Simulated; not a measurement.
**Grüneisen parameters and expansion of ZrS2 (P-3m1)**

Aim: how the vibrations of ZrS2 shift with volume, and the expansion that follows. The starting cell is a computed one from a database.

Main program and level: unnamed code; DFT PBEsol, scalar-relativistic, plane waves, PAW; PAW set soft_1.

## 1. Starting point

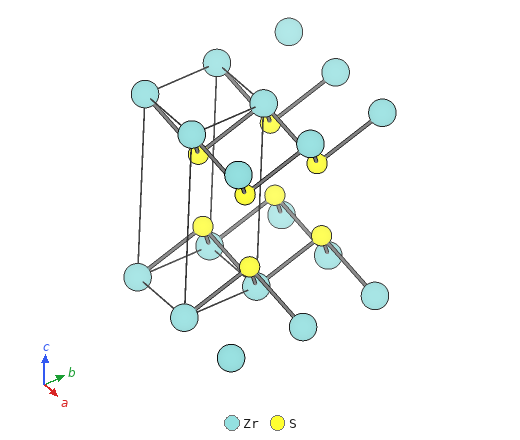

Start, viewed slightly off an axis; zirconium light teal, sulfur yellow. 2×2×1 cells are drawn. Bonds to atoms that aren't drawn are left out. Some periodic images of atoms are drawn too.

## 2. Probe on a coarse mesh

Before spending time, one coarse run tells the gap and the pressure of the starting cell.

Contents of input.yaml:

```yaml
crystal:
  lattice:
    - [3.6913825498, 0.0, 0.0]
    - [-1.8456912749, 3.1968310632, 0.0]
    - [0.0, 0.0, 6.04107701]
  atoms:
    - { symbol: Zr, position: [0.0, 0.0, 0.0] }
    - { symbol: S, position: [0.66666667, 0.33333333, 0.76209003] }
    - { symbol: S, position: [0.33333333, 0.66666667, 0.23790997] }
kpoints:
  mp_grid: { grid: [6, 6, 4] }
hamiltonian:
  xc: pbesol
  pseudopotentials: { kind: paw, paw: { folder: soft_1 }, xc_functional: pbe }
scf:
  occupations: { method: gaussian, width: 0.1 }
  lower_state_search: "off"
output:
  forces: true
  stress: true
  eigenvalues: true
```

Command:

```
dft run input.yaml --threads 18 --pin off --max-ram 92160MiB --backend cuda --events-out ev --progress --plain --runs-dir out --max-vram 78GiB
```

Numbers of over 12 decimals in the logs are rounded to 6 here.

The log of the run:

```text
Engine: dft, aarch64-unknown-linux-gnu
Pseudopotentials: kind: paw
Pseudopotential: Zr, paw, valence charge 12, recommended cutoff 420 eV (normal), soft_1/Zr.paw
Pseudopotential: S, paw, valence charge 6, recommended cutoff 420 eV (normal), soft_1/S.paw
Functional definition: PBEsol
  exchange = pbesol_x
  correlation = pbesol_c
device memory: the entry about to start is reckoned to put 0.9 GiB on a device that reports 146.6 GiB free (of which the cap on the GPU budget leaves the run 78.0 GiB)
GPU FFT provider: cuFFT
GPU libraries: cuBLAS 13.8.1, cuFFT 12.4.0, cuSOLVER 12.3.2
GPU matrix products: emulated (plane waves: as basis.precision tells), large ones in fixed point in workspaces of 1.00 GiB
Crystal: 3 atoms, lattice volume = 71.289 Å³
Basis set: ecut = 420 eV, 1389 PW (Γ), exchange–correlation on 50×50×90 points (8 copies of the dense FFT grid, shifted against one another)
Bands: 16, of which v1, the nominal top of the filled ones, is band 12 counted from 1 (11 counted from 0)
Symmetry: 12 space group operations
Space group: P-3m1 (ITA 164), of the structure as read, at distance tolerance 4.1e-5 Å
k-points: 24 of 144
Non-local potential: Zr, projectors of the file, l = 0: 3, l = 1: 2, l = 2: 2, l = 3: 1
Non-local potential: S, projectors of the file, l = 0: 2, l = 1: 2, l = 2: 1
PAW form: soft (Blöchl's): semilocal exchange-correlation on the pseudo side does not see the compensation charge
PAW frozen core: Zr, regenerated for the run's functional, and the local potential with it (the file was generated under x = pbe(κ = 0.804, μ = 0.219515), c = pbe(β = 0.066725))
PAW frozen core: S, regenerated for the run's functional, and the local potential with it (the file was generated under x = pbe(κ = 0.804, μ = 0.219515), c = pbe(β = 0.066725))
PAW one-centre angular grid: Zr, 590 points (default); XC on 64 Gauss nodes
PAW one-centre angular grid: S, 110 points (default); XC on 64 Gauss nodes
Initial density: superposition of atomic densities (chi_scale 0.1, normalization cell, long waves kept (reshape's long-wave potential 0.07 eV rms))
Initial wavefunctions: pseudopotential atomic-orbital guess
GPU buffer pool allocated for 28125 grid points (all kernels)
GPU transforms: local potential and band sums: pruned to the plane-wave sphere, on 25×25×45
Functional: x = pbesol(κ = 0.804, μ = 0.123457), c = pbesol(β = 0.046)
SCF iter   1: F=—  HF=-5904.300440 eV  |F-HF|=—  |Δ(HF+E_count)|=         —  Δρ=4.67e-2  dr2=5.28e0  ethr=3.10e-3  ⟨swp⟩=6.1  Hψ=2363  notcnv=0
preconditioner: auto → Resta (q_TF=auto, 2.276 Å⁻¹)  ε∞=6.8  [insulator: Δε(μ)=0.640 eV  Ē_g=7.304 eV  σ=0.100 eV  W_gap=1.00  n_scr=22 (ndim 8)  ℏωp=17.6 eV  f_vac=0.005  D(μ)=0.00/eV (n_scr^D=0)  ε∞_Penn≈6.8]
SCF iter   2: F=—  HF=-5903.388335 eV  |F-HF|=—  |Δ(HF+E_count)|=   9.12e-1  Δρ=2.15e-2  dr2=1.15e0  ethr=3.10e-3  ⟨swp⟩=3.0  Hψ=803  notcnv=0
SCF iter   3: F=—  HF=-5903.142386 eV  |F-HF|=—  |Δ(HF+E_count)|=   2.46e-1  Δρ=4.74e-3  dr2=2.51e-2  ethr=3.10e-3  ⟨swp⟩=2.6  Hψ=639  notcnv=0
SCF iter   4: F=—  HF=-5903.142490 eV  |F-HF|=—  |Δ(HF+E_count)|=   1.03e-4  Δρ=1.18e-3  dr2=2.42e-3  ethr=1.04e-4  ⟨swp⟩=2.2  Hψ=741  notcnv=0
SCF iter   5: F=—  HF=-5903.143228 eV  |F-HF|=—  |Δ(HF+E_count)|=   7.38e-4  Δρ=3.97e-4  dr2=1.85e-4  ethr=1.01e-5  ⟨swp⟩=2.0  Hψ=558  notcnv=0
SCF iter   6: F=—  HF=-5903.143517 eV  |F-HF|=—  |Δ(HF+E_count)|=   2.89e-4  Δρ=9.46e-5  dr2=8.65e-6  ethr=7.72e-7  ⟨swp⟩=2.0  Hψ=570  notcnv=0
SCF iter   7: F=—  HF=-5903.143479 eV  |F-HF|=—  |Δ(HF+E_count)|=   3.75e-5  Δρ=2.06e-5  dr2=4.65e-7  ethr=3.60e-8  ⟨swp⟩=2.0  Hψ=551  notcnv=0
SCF iter   8: F=-5903.143480 eV  HF=-5903.143480 eV  |F-HF|=2.47e-8  |Δ(HF+E_count)|=   7.51e-7  Δρ=4.49e-6  dr2=1.87e-8  ethr=4.17e-10  ⟨swp⟩=8.1  Hψ=2105  notcnv=0
SCF 1 converged in 8 iterations: F = -5903.143480 eV  dr2 = 1.87e-8
  greatest PAW one-centre occupation: 0.995 electrons in one spin orbital (limit 2), on the Zr atom at site 0 (counted from 0), in its partial waves of l = 0
SCF converged after 8 iterations
Free energy (F): -5903.143480 eV
Harris-Foulkes:  -5903.143480 eV  (|F-HF|=2.47e-8)
Internal energy: -5903.143480 eV  (E = F + TS)
E sigma→0 (E₀):  -5903.143480 eV
Fermi energy:    6.813949 eV
--- Per-component energies (eV) ---
  E_band       = -180.521372
  E_kinetic    = 525.072362
  E_local      = -1373.027439  (includes V_loc(G=0)·N_el)
  E_nonlocal   = 143.491000
  E_hartree    = 492.607176
  E_xc         = -329.537946
  E_vxc        = -347.252851  (∫ρ·V_xc dr)
  E_paw        = -4093.754948  (= ΣΔE_a)
  E_vpaw       = -114.018894  (= ΣTr[D̂ρ^β])
  E_aug_tail   = -0.000024  (compensation charges beyond the density's cutoff)
  E_ewald      = -1268.283280
  E_core_change = 0.289620  (= ΣΔE_core)
  E_smearing   = -0.000000  (= −TS)
  E_closure    = -0.000000  (closes the sum)
  Σ components = -5903.143480   (vs F -5903.143480, Δ=0.00e0)
--- Forces (eV/Å), atoms counted from 1 ---
  atom   1  Zr     0.00000000    -0.00000000     0.00000000
  atom   2  S      0.00000000     0.00000000     0.15691816
  atom   3  S      0.00000000    -0.00000000    -0.15691816
  max |Σ_I F_I| component: 8.62e-27 eV/Å
--- Stress (GPa, compression-positive) ---
       -2.989976       0.000000       0.000000
        0.000000      -2.989976       0.000000
        0.000000       0.000000      -1.372589
  P = ⅓ Tr σ = -2.4508 GPa (-24.508 kbar)
--- Band table (eV; the first three rows and the last of 24) ---
  k-point 0: bands = [... 8 lower, 3.5690, 6.2728, 6.2728, 6.3048, 7.8818, 7.8818, 8.7227, 11.3462]
  k-point 1: bands = [... 8 lower, 3.5826, 5.5551, 6.2229, 6.2229, 7.8686, 7.8686, 8.9337, 11.4890]
  k-point 2: bands = [... 8 lower, 3.5965, 4.7399, 6.1741, 6.1741, 7.8551, 7.8551, 9.0412, 11.6408]
  k-point 23: bands = [... 8 lower, 3.2776, 4.4793, 4.6020, 4.6020, 8.5852, 9.2363, 9.2363, 11.8413]
```

Elapsed: 0.93 s, on 1 × NVIDIA GB200 with 18 threads of Arm Neoverse V2, shared host; peak memory 1.1 GiB.

Numbers from this step:

```yaml
pressure: -2.451 GPa
gap_on_the_k_mesh: 1.000 eV
volume_per_atom: 23.76 Å³/atom
```

Force by atom:

```csv
atom,x (eV/Å),y (eV/Å),z (eV/Å),size
Zr1,0.000,0.000,0.000,0.000
S2,0.000,0.000,0.157,0.157
S3,0.000,0.000,-0.157,0.157
```

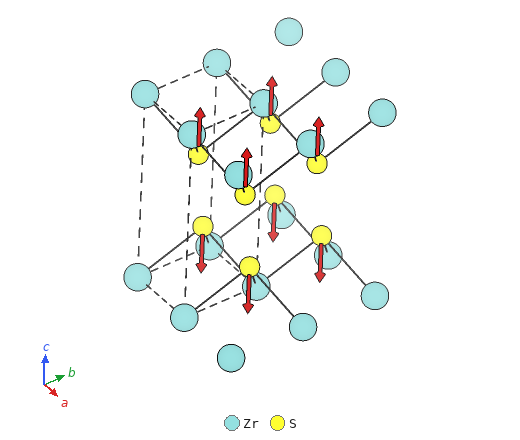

Force as arrows, the longest 0.157 eV/Å. Bonds to atoms that aren't drawn are left out. 2×2×1 cells are drawn. Some periodic images of atoms are drawn too.

The start is under -2.5 GPa at this level and looks like an insulator or semiconductor on this mesh.

## 3. Relaxation

Phonons are second derivatives about a minimum, so cell and atoms are relaxed first, inside the symmetry of the start.

input.yaml, the sections that differ from step 2:

```yaml
kpoints:
  mp_grid: { grid: [9, 9, 6] }
scf:
  occupations: { method: gaussian, width: 0.02 }
  lower_state_search: "off"
relax:
  adjacent_minimum: "off"
  f_tol: 0.005
  max_steps: 80
  cell: { stress_tol: 0.05 }
# crystal, hamiltonian, output: as in step 2
```

The log of the run:

```text
[...]
Crystal: 3 atoms, lattice volume = 71.289 Å³
Basis set: ecut = 420 eV, 1389 PW (Γ), exchange–correlation on 50×50×90 points (8 copies of the dense FFT grid, shifted against one another)
Bands: 16, of which v1, the nominal top of the filled ones, is band 12 counted from 1 (11 counted from 0)
Symmetry: 12 space group operations
[...]
k-points: 62 of 486
[...]
SCF iter   1: F=—  HF=-5904.312262 eV  |F-HF|=—  |Δ(HF+E_count)|=         —  Δρ=4.68e-2  dr2=5.32e0  ethr=3.10e-3  ⟨swp⟩=6.3  Hψ=6181  notcnv=0
[...]
SCF iter   2: F=—  HF=-5903.398203 eV  |F-HF|=—  |Δ(HF+E_count)|=   9.14e-1  Δρ=2.16e-2  dr2=1.17e0  ethr=3.10e-3  ⟨swp⟩=3.0  Hψ=2098  notcnv=0
[...]
SCF iter   8: F=-5903.152375 eV  HF=-5903.152375 eV  |F-HF|=4.52e-8  |Δ(HF+E_count)|=   1.09e-6  Δρ=5.28e-6  dr2=2.60e-8  ethr=4.17e-10  ⟨swp⟩=8.2  Hψ=5479  notcnv=0
SCF 1 converged in 8 iterations: F = -5903.152375 eV  dr2 = 2.60e-8
[...]
relax step   1: F+E_penalty+E_count = -5903.15237541 eV  Δ(F+E_penalty+E_count) = +0.000e0 eV  max|allowed force component| = 1.483e-1 eV/Å  Δτ_max = 0.0000 Å  P = -2.507 GPa  Ω = 71.289 Å³  (8 SCF iters, dr2 threshold 1.00e-7 eV, accepted)
[...]
Crystal: 3 atoms, lattice volume = 66.259 Å³
Basis set: ecut = 420 eV, 1287 PW (Γ), exchange–correlation on 50×50×90 points (8 copies of the dense FFT grid, shifted against one another)
[...]
iter 1 solved again at ethr=6.91e-4 eV; its pass at ethr=3.10e-3 eV (dr2=1.66e-1 eV) is discarded
[...]
SCF iter   2: F=—  HF=-5903.164634 eV  |F-HF|=—  |Δ(HF+E_count)|=   3.22e-2  Δρ=2.85e-3  dr2=1.43e-2  ethr=6.91e-4  ⟨swp⟩=2.3  Hψ=1522  notcnv=0
[...]
SCF iter   7: F=-5903.160582 eV  HF=-5903.160582 eV  |F-HF|=4.44e-8  |Δ(HF+E_count)|=   3.52e-7  Δρ=4.65e-6  dr2=2.29e-8  ethr=1.25e-9  ⟨swp⟩=7.4  Hψ=5268  notcnv=0
SCF 2 converged in 7 iterations: F = -5903.160582 eV  dr2 = 2.29e-8
relax step   2: F+E_penalty+E_count = -5903.16058167 eV  Δ(F+E_penalty+E_count) = -8.206e-3 eV  max|allowed force component| = 1.119e-3 eV/Å  Δτ_max = 0.0550 Å  P = +1.533 GPa  Ω = 66.259 Å³  energy of the carried Pulay correction = +4.075e-4 eV  (7 SCF iters, dr2 threshold 3.00e-7 eV, accepted)
[...]
relax step   3: F+E_penalty+E_count = -5903.17577635 eV  Δ(F+E_penalty+E_count) = -1.519e-2 eV  max|allowed force component| = 7.570e-3 eV/Å  Δτ_max = 0.0226 Å  P = -0.176 GPa  Ω = 68.178 Å³  energy of the carried Pulay correction = +2.485e-4 eV  (7 SCF iters, dr2 threshold 3.00e-7 eV, accepted)
[...]
relax step   4: F+E_penalty+E_count = -5903.17635988 eV  Δ(F+E_penalty+E_count) = -5.835e-4 eV  max|allowed force component| = 1.047e-3 eV/Å  Δτ_max = 0.0085 Å  P = -0.070 GPa  Ω = 67.727 Å³  energy of the carried Pulay correction = +2.855e-4 eV  (5 SCF iters, dr2 threshold 2.32e-7 eV, accepted)
[...]
relax step   5: F+E_penalty+E_count = -5903.17673308 eV  Δ(F+E_penalty+E_count) = -3.732e-4 eV  max|allowed force component| = 1.561e-3 eV/Å  Δτ_max = 0.0155 Å  P = +0.035 GPa  Ω = 66.977 Å³  energy of the carried Pulay correction = +3.475e-4 eV  (6 SCF iters, dr2 threshold 7.46e-8 eV, accepted)
[...]
relax step   6: F+E_penalty+E_count = -5903.17674028 eV  Δ(F+E_penalty+E_count) = -7.202e-6 eV  max|allowed force component| = 1.117e-4 eV/Å  Δτ_max = 0.0022 Å  P = +0.003 GPa  Ω = 67.095 Å³  energy of the carried Pulay correction = +3.377e-4 eV  (5 SCF iters, dr2 threshold 6.67e-9 eV, accepted)
[...]
SCF iter   2: F=—  HF=-5903.176415 eV  |F-HF|=—  |Δ(HF+E_count)|=   5.22e-5  Δρ=2.30e-5  dr2=4.88e-8  ethr=8.45e-10  ⟨swp⟩=3.0  Hψ=2001  notcnv=0
[...]
SCF iter   6: F=-5903.176416 eV  HF=-5903.176416 eV  |F-HF|=9.09e-12  |Δ(HF+E_count)|=  4.18e-11  Δρ=1.33e-7  dr2=1.52e-11  ethr=1.00e-12  ⟨swp⟩=5.9  Hψ=5570  notcnv=0
SCF 7 converged in 6 iterations: F = -5903.176416 eV  dr2 = 1.52e-11
[...]
relax step   7: F+E_penalty+E_count = -5903.17641562 eV  Δ(F+E_penalty+E_count) = +3.247e-4 eV  max|allowed force component| = 5.523e-5 eV/Å  Δτ_max = 0.0000 Å  P = +0.003 GPa  Ω = 67.095 Å³  stress off target by 5.93e-3 GPa  SCF on the basis re-selected at this cell (its energy is not comparable with the rows above)  (6 SCF iters)
basis re-selected at this cell: Δ(F+E_penalty+E_count) = +3.247e-4 eV, ΔP = -0.000 GPa vs the last step (what re-selecting the basis moved, of the pressure what is left beyond the Pulay correction that the steps carried, after the strain that the cell walked since its last selection, with what the two solves' SCF thresholds leave and, on support functions, any second-order correction that the steps lacked; it is no measure of the basis error at this ecutwfc). The dense FFT grid was sized anew with the basis: this SCF ran on 25×25×40 points, the steps before it on 25×25×45, so part of this shift can come from that change (see relax.cell in the input reference). [rest of the remark cut]
SCF converged after 6 iterations
Free energy (F): -5903.176416 eV
[...]
Internal energy: -5903.176416 eV  (E = F + TS)
E sigma→0 (E₀):  -5903.176416 eV
Fermi energy:    7.587611 eV
[...]
--- Forces (eV/Å), atoms counted from 1 ---
  atom   1  Zr     0.00000000     0.00000000     0.00000000
  atom   2  S      0.00000000    -0.00000000     0.00005523
  atom   3  S      0.00000000     0.00000000    -0.00005523
  max |Σ_I F_I| component: 1.85e-17 eV/Å
--- Stress (GPa, compression-positive) ---
        0.001207       0.000000       0.000000
        0.000000       0.001207       0.000000
        0.000000       0.000000       0.005927
  P = ⅓ Tr σ = 0.0028 GPa (0.028 kbar)
--- Band table (eV; the first three rows and the last of 62) ---
  k-point 0: bands = [... 8 lower, 4.3475, 7.1084, 7.1084, 7.1639, 8.7038, 8.7038, 9.4246, 12.1124]
  k-point 1: bands = [... 8 lower, 4.3573, 6.7013, 7.0719, 7.0719, 8.6946, 8.6946, 9.6009, 12.2086]
  k-point 2: bands = [... 8 lower, 4.3774, 5.8130, 7.0004, 7.0004, 8.6757, 8.6757, 9.7974, 12.4112]
  k-point 61: bands = [... 8 lower, 4.0176, 5.0841, 5.3014, 5.3014, 9.5136, 10.0163, 10.0163, 12.8638]
--- Relaxed structure (6 steps of the walk, 6 accepted, 1 SCFs on fresh bases) ---
  F+E_penalty+E_count = -5903.17641562 eV   max|allowed force component| = 5.523e-5 eV/Å   (the final SCF, on the basis selected at the relaxed cell)
  cell:  # Å, volume = 67.0951 Å³
    - [3.628196, 0.0, 0]
    - [-1.814098, 3.142110, 0]
    - [0, 0, 5.885441]
  atoms:
    - { symbol: Zr, position: [0, 0, 0.0] }
    - { symbol: S, position: [0.666667, 0.333333, 0.753146] }
    - { symbol: S, position: [0.333333, 0.666667, 0.246854] }
```

Elapsed: 4.5 s, on 1 × NVIDIA GB200 with 18 threads; peak memory 1.1 GiB; 12 s of CPU time.

Relaxation path:

```csv
step,energy less that of the first step (eV),largest force component (eV/Å),pressure (GPa),volume (Å³)
1,0.0000,0.1483,-2.51,71.29
2,-0.0082,0.0011,1.53,66.26
3,-0.0234,0.0076,-0.18,68.18
4,-0.0240,0.0010,-0.07,67.73
5,-0.0244,0.0016,0.03,66.98
6,-0.0244,0.0001,0.00,67.10
7*,-0.0240,0.0001,0.00,67.10
```

Relaxation steps marked * repeat the geometry before them on a plane-wave basis chosen anew for their cell, so energy and pressure can jump there.

The run keeps the 12 symmetry operations that it works with, so distortions that break them were not tested.

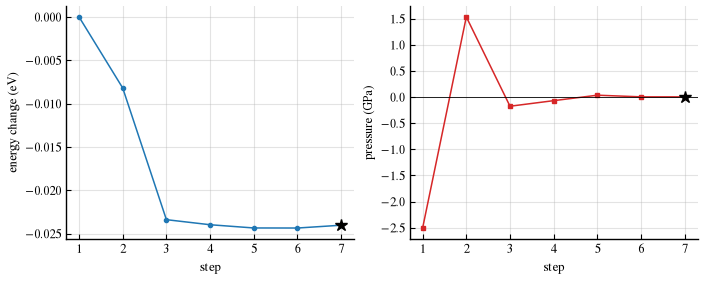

Energy and pressure along the relaxation. Stars mark steps on a basis chosen anew.

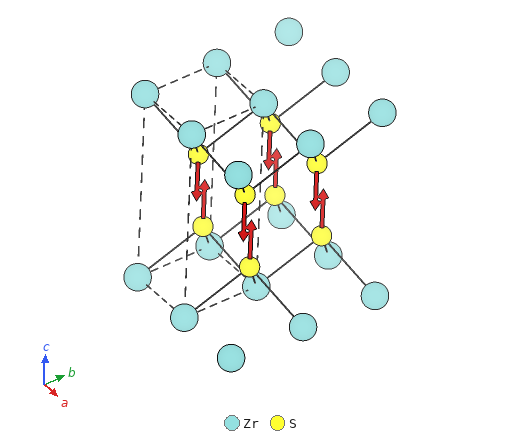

Displacements in the relaxation, exaggerated, measured against the changing cell; the longest in the cell stands for 0.05 Å. Bonds to atoms that aren't drawn are left out. 2×2×1 cells are drawn. Some periodic images of atoms are drawn too.

```csv
"conventional cell, symmetrised",before,after,change
a (Å),3.691,3.628,-1.7 %
b (Å),3.691,3.628,-1.7 %
c (Å),6.041,5.885,-2.6 %
volume (Å³/atom),23.76,22.37,-5.9 %
```

The atoms that moved most (Å, as changes of fractional coordinates times the final cell):

```csv
atom,dx,dy,dz,length
S2,0.000,0.000,-0.053,0.053
S3,0.000,0.000,0.053,0.053
```

The relaxed structure:

```cif
data_structure
_symmetry_space_group_name_H-M 'P 1'
_symmetry_Int_Tables_number 1
_cell_length_a 3.6282
_cell_length_b 3.6282
_cell_length_c 5.8854
_cell_angle_alpha 90.000
_cell_angle_beta 90.000
_cell_angle_gamma 120.000
_cell_volume 67.10
loop_
_atom_site_label
_atom_site_type_symbol
_atom_site_fract_x
_atom_site_fract_y
_atom_site_fract_z
_atom_site_occupancy
Zr1 Zr 0.00000 0.00000 0.00000 1
S2 S 0.66667 0.33333 0.75315 1
S3 S 0.33333 0.66667 0.24685 1
```

This step gave:

| Item | Value |
| --- | --- |
| pressure | 0.002780 GPa |
| gap on the k-mesh | 0.8071 eV |
| volume per atom | 22.37 Å³/atom |

The relaxation ends with a largest force component of 5.5e-5 eV/Å and a pressure of 0.00 GPa.

## 4. Tight relaxation

The relaxation is repeated with tighter thresholds on force and stress, since phonons are sensitive to what is left; a change of mesh or smearing in the input moves the cell too.

input.yaml, the sections that differ from step 3:

```yaml
crystal:
  lattice:
    - [3.6281955988, 0.0, 0.0]
    - [-1.8140977994, 3.1421095585, 0.0]
    - [0.0, 0.0, 5.8854407905]
  atoms:
    - { symbol: Zr, position: [0.0, 0.0, 0.0] }
    - { symbol: S, position: [0.6666666667, 0.3333333333, 0.7531456737] }
    - { symbol: S, position: [0.3333333333, 0.6666666667, 0.2468543263] }
scf:
  occupations: { method: fixed }
  lower_state_search: "off"
relax:
  adjacent_minimum: "off"
  f_tol: 0.001
  max_steps: 60
  cell: { stress_tol: 0.01 }
# kpoints, hamiltonian, output: as in step 3
```

The log of the run:

```text
[...]
GPU FFT provider: cuFFT
GPU libraries: cuBLAS 13.8.1, cuFFT 12.4.0, cuSOLVER 12.3.2
[...]
Crystal: 3 atoms, lattice volume = 67.095 Å³
Basis set: ecut = 420 eV, 1315 PW (Γ), exchange–correlation on 50×50×80 points (8 copies of the dense FFT grid, shifted against one another)
[...]
--- Relaxed structure (1 steps of the walk, 1 accepted, 1 SCFs on fresh bases) ---
[...]
cell:  # Å, volume = 67.0951 Å³
    - [3.628196, 0.0, 0.0]
    - [-1.814098, 3.142110, 0.0]
    - [0.0, 0.0, 5.8854407905]
  atoms:
    - { symbol: Zr, position: [0.0, 0.0, 0.0] }
    - { symbol: S, position: [0.666667, 0.333333, 0.753146] }
    - { symbol: S, position: [0.333333, 0.666667, 0.246854] }
[key lines of the parts left out:]
SCF converged after 10 iterations
Free energy (F): -5903.176416 eV
Fermi energy:    7.184085 eV
P = ⅓ Tr σ = 0.0028 GPa (0.028 kbar)
```

Run time: 1.8 s. Hardware: 1 × NVIDIA GB200 with 18 threads; peak memory 1 GiB.

Little changed from the start: no atom moved by 0.005 Å and no cell edge by 0.1 %.

This step gave:

```
pressure : 0.002787 GPa
```

The residual pressure is 0.0028 GPa, small enough for phonons.

(Part 1 of 4 ends here.)

[Logs are printed without paths, hosts, clocks, repeated set-up lines and the standing remarks that a program may print on its own settings, such as how far it seeks lower states.]

[Hosts, paths, dates, database ids (printed as entryN), source tags and the programs' standing remarks are cut or masked in the printed files.]

[A step with changed settings may run another functional than the one named; its input shows which.]

[Of the runs on displaced cells, only some may be shown.]
